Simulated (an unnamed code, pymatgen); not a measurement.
# Which functional gets the lattice constants of LaSb right?

LaSb in the cubic space group Fm3̄m, with a = 6.490 Å, as measured (Journal of the Less-Common Metals 166, 221 (1990)). The cell and the atoms were relaxed at zero pressure with six functionals in the unnamed code.

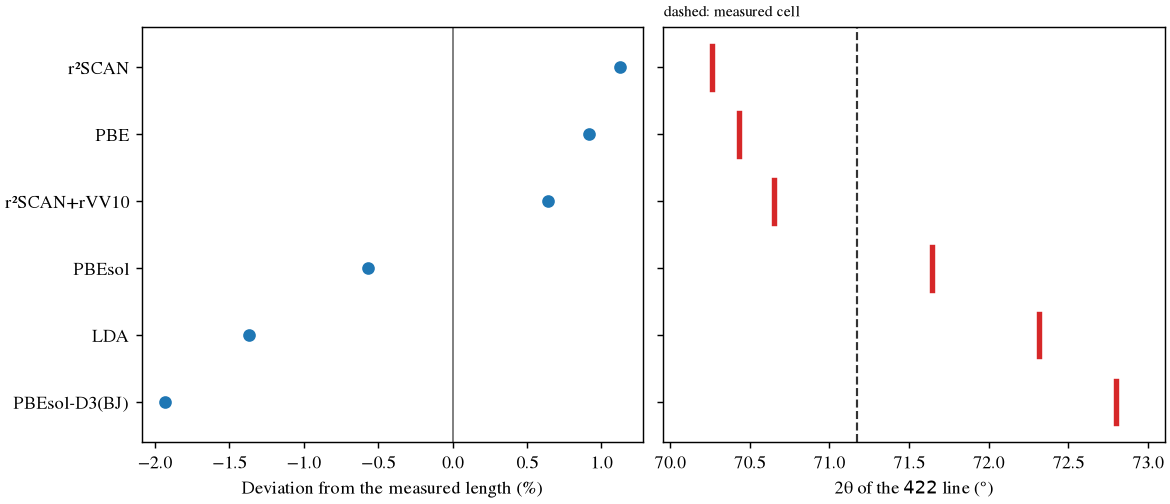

PBEsol comes closest to the measured volume (−1.7 %); PBEsol-D3(BJ) gives the smallest cell (−5.7 %) and r²SCAN the largest (+3.4 %). LDA, PBEsol and PBE follow in their usual order: LDA binds most strongly, PBE least. The dispersion correction in PBEsol-D3(BJ) makes the cell's volume 4.1 % smaller than with PBEsol alone. In a powder pattern that matters: with Cu Kα radiation (1.5418 Å) the (422) line stands at 71.17° for the measured cell and between 70.26° and 72.80° for the computed ones, a smaller cell giving the larger angle. The computed cells leave out thermal expansion and zero-point motion, which usually make a real cell slightly larger; the temperature of the measurement isn't recorded.

| functional | a (Å) | volume (%) |
| --- | --- | --- |
| measured | 6.490 |  |
| PBEsol-D3(BJ) | 6.364 | −5.7 |
| LDA | 6.401 | −4.1 |
| PBEsol | 6.453 | −1.7 |
| r²SCAN+rVV10 | 6.532 | +1.9 |
| PBE | 6.549 | +2.8 |
| r²SCAN | 6.563 | +3.4 |

What the underlying runs cost (LaSb), all on 4 threads of Arm Neoverse V2, shared host:

| program | run | level | atoms | k-mesh | cutoff | wall time |
| --- | --- | --- | --- | --- | --- | --- |
| pymatgen | X-ray powder pattern | – | – | – | – | 1.7 s |
| unnamed code | cell relaxation | PBEsol | 2 | 9×9×9 | 420 eV | 2.9 s |
| unnamed code | cell relaxation | PBE | 2 | 9×9×9 | 420 eV | 3.1 s |
| unnamed code | cell relaxation | LDA | 2 | 9×9×9 | 420 eV | 3 s |
| unnamed code | cell relaxation | r2SCAN | 2 | 9×9×9 | 500 eV | 7.8 s |
| unnamed code | cell relaxation | r2SCAN+rVV10 | 2 | 9×9×9 | 500 eV | 11 s |
| unnamed code | cell relaxation | PBEsol-D3(BJ) | 2 | 9×9×9 | 420 eV | 3.3 s |
